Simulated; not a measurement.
# The crystal structure of TiBrO

TiBrO (space group Pmmn, No. 59); a = 3.359 Å, b = 4.040 Å and c = 7.862 Å. The picture shows the structure after relaxing cell and atoms with PBE with D3(BJ) dispersion.

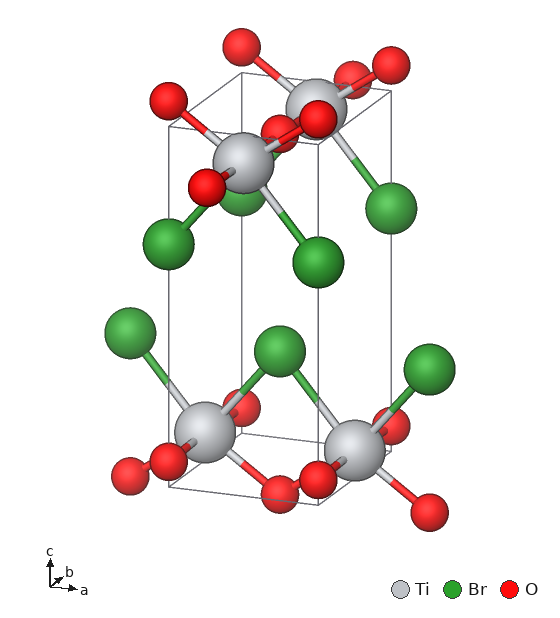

Thin lines mark the conventional cell. Atoms beyond the cell are drawn where they complete the neighbours of those inside.

Each Ti has four O and two Br neighbours, four at 2.02–2.04 Å and two at 2.58 Å, at the corners of a distorted octahedron. Each Br is bound to two Ti. Each O is bound to four Ti. The bonds drawn link the atoms into layers; none run from one layer to the next.

The conventional cell holds 2 formula units in 106.7 Å³, which makes a density of 4.48 g/cm³.

Run time: 6.9 min on 4 threads of Arm Neoverse V1, shared host (cell relaxation, PBE+D3(BJ), TiBrO, 12 atoms, k-mesh 4×8×4, cutoff 420 eV).
